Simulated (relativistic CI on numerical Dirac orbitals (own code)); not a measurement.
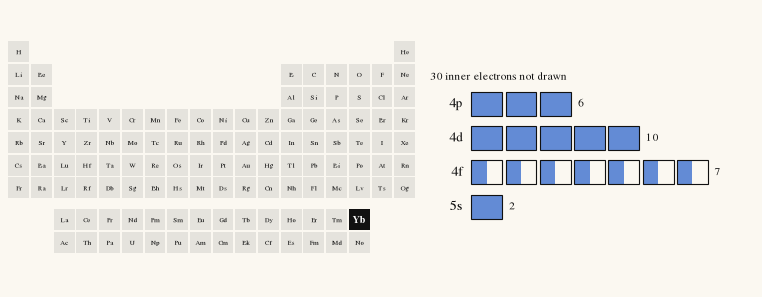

**Figure 1.** Left, the place of ytterbium in the periodic table; right, the outer shells of the leading configuration of the lowest level: a box for each of the 2l + 1 orbitals, shaded by the share of the shell that is filled, with the electron count at the right.

## Relativistic CI calculation, with input and output: Yb¹⁵⁺

- system: Yb¹⁵⁺.
- method: Dirac-Coulomb-Breit CI, KLI orbitals optimised for each configuration, model QED (radiative potential, 1s self-energy scaled to tabulated hydrogen-like ionisation energies) (relativistic CI on numerical Dirac orbitals, in-house)

## Input
```
atom Yb  Z=70  charge=15  electrons=55
nucleus A=174  rms_radius_fm=5.3108
hamiltonian dirac-coulomb  breit=on  qed=on  c_scale=1
orbitals kli  potential=per-configuration
slater_scale 1
correlation none
mixing on
configurations
  [Kr] 4d10 4f7 5s2
  [Xe] 6s
  [Xe] 4f
  [Kr] 4d10 4f9
  [Kr] 4d10 4f8 5s
end
```

Launched within a batch (the task file carries these settings):
```bash
python <driver script> task.json out
```

The program writes its results to a structured record and prints no log; tables and figures of this report are taken from that record.

## The lowest 30 levels

```csv
Configuration,Level,E (eV),LS purity (%),Landé g,Lifetime (s; – stable or not computed)
4f⁷ 5s²,⁸S°₇/₂,0,94,1.983,–
4f⁸ 5s,⁸F₁₃/₂,1.058,94,1.528,3.0×10¹²
4f⁸ 5s,⁸F₁₁/₂,1.615,95,1.543,2.2×10⁻¹
4f⁸ 5s,⁸F₉/₂,1.961,93,1.566,5.0×10⁻¹
4f⁸ 5s,⁸F₇/₂,2.237,93,1.609,7.1×10⁻¹
4f⁸ 5s,⁸F₅/₂,2.442,93,1.703,1.4×10⁰
4f⁸ 5s,⁸F₃/₂,2.587,93,1.983,3.3×10⁰
4f⁸ 5s,⁸F₁/₂,2.673,93,3.944,1.3×10¹
4f⁸ 5s,⁶F₁₁/₂,5.133,90,1.436,2.4×10⁻¹
4f⁸ 5s,"J = 9/2 (even, mixed)",5.514,52,1.472,2.0×10⁻²
4f⁸ 5s,⁶F₇/₂,6.051,86,1.383,1.5×10⁻¹
4f⁸ 5s,"J = 9/2 (even, mixed)",6.126,49,1.485,9.9×10⁻³
4f⁸ 5s,⁶F₅/₂,6.336,87,1.306,2.0×10⁻¹
4f⁸ 5s,⁶F₃/₂,6.534,88,1.066,2.8×10⁻¹
4f⁸ 5s,⁶F₁/₂,6.655,89,-0.589,3.3×10⁻¹
4f⁸ 5s,⁶L₂₁/₂,7.111,92,1.229,–
4f⁷ 5s²,⁶P°₇/₂,7.137,59,1.639,2.8×10⁻³
4f⁸ 5s,⁶D₇/₂,7.203,76,1.539,4.6×10⁻³
4f⁸ 5s,⁶G₁₃/₂,7.287,56,1.322,4.4×10⁻³
4f⁷ 5s²,⁶P°₅/₂,7.419,73,1.802,3.4×10⁻³
4f⁸ 5s,⁶L₁₉/₂,7.469,92,1.178,7.8×10⁻¹
4f⁸ 5s,"J = 11/2 (even, mixed)",7.588,53,1.239,6.4×10⁻³
4f⁷ 5s²,⁶P°₃/₂,7.664,83,2.305,3.0×10⁰
4f⁸ 5s,⁶L₁₇/₂,7.704,90,1.111,1.6×10⁰
4f⁸ 5s,⁶G₉/₂,7.761,60,1.202,7.9×10⁻³
4f⁸ 5s,⁶L₁₅/₂,7.816,81,1.033,1.2×10⁰
4f⁸ 5s,⁶D₅/₂,7.907,57,1.477,4.9×10⁻³
4f⁸ 5s,⁶G₇/₂,7.912,64,1.075,1.0×10⁻²
4f⁸ 5s,⁶L₁₃/₂,7.920,82,0.891,7.5×10⁻²
4f⁸ 5s,⁶L₁₁/₂,7.931,76,0.695,7.0×10⁻²
```

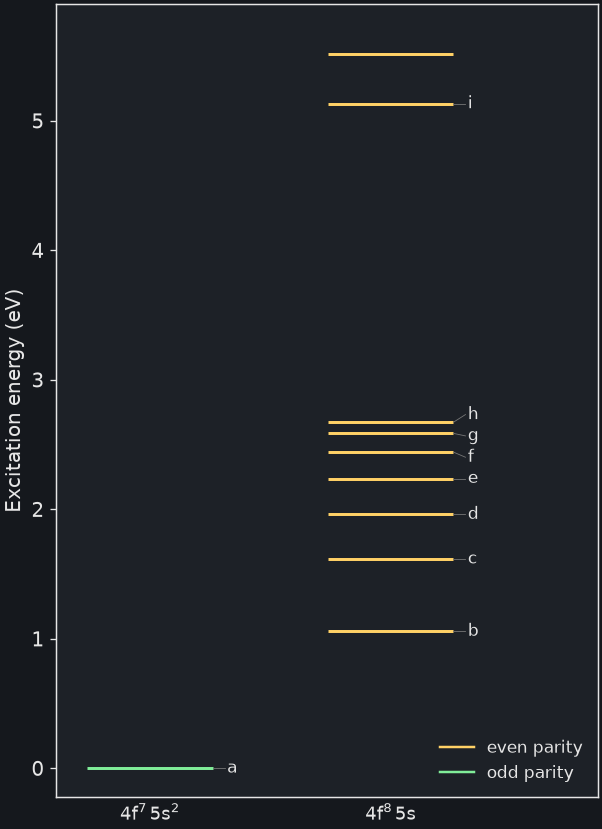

**Figure 2.** The lowest levels of Yb¹⁵⁺ (ytterbium, Z = 70), with 9 of them lettered. a: 4f⁷ 5s² ⁸S°₇/₂ at 0; b: 4f⁸ 5s ⁸F₁₃/₂ at 1.058 eV; c: 4f⁸ 5s ⁸F₁₁/₂ at 1.615 eV; d: 4f⁸ 5s ⁸F₉/₂ at 1.961 eV; e: 4f⁸ 5s ⁸F₇/₂ at 2.237 eV; f: 4f⁸ 5s ⁸F₅/₂ at 2.442 eV; g: 4f⁸ 5s ⁸F₃/₂ at 2.587 eV; h: 4f⁸ 5s ⁸F₁/₂ at 2.673 eV; i: 4f⁸ 5s ⁶F₁₁/₂ at 5.133 eV.

## Key numbers

- outcome: converged
- lowest level: 4f⁷ 5s² ⁸S°₇/₂
- first excited level: 4f⁸ 5s ⁸F₁₃/₂, 8,534 cm⁻¹
- levels computed: 1104
- SCF iterations: 47
- hardware: 1 thread of Intel Xeon @ 2.50GHz (Skylake/Cascade Lake), 64 GiB of memory available, shared host
- wall time: 0.82 s

## Notes

Limits: low levels that differ in the count of f electrons can be misplaced by several ten thousand cm⁻¹; the computed lowest level is not the tabulated ground level; not all moves of one electron into or out of the f shell are listed, so low levels are missing.
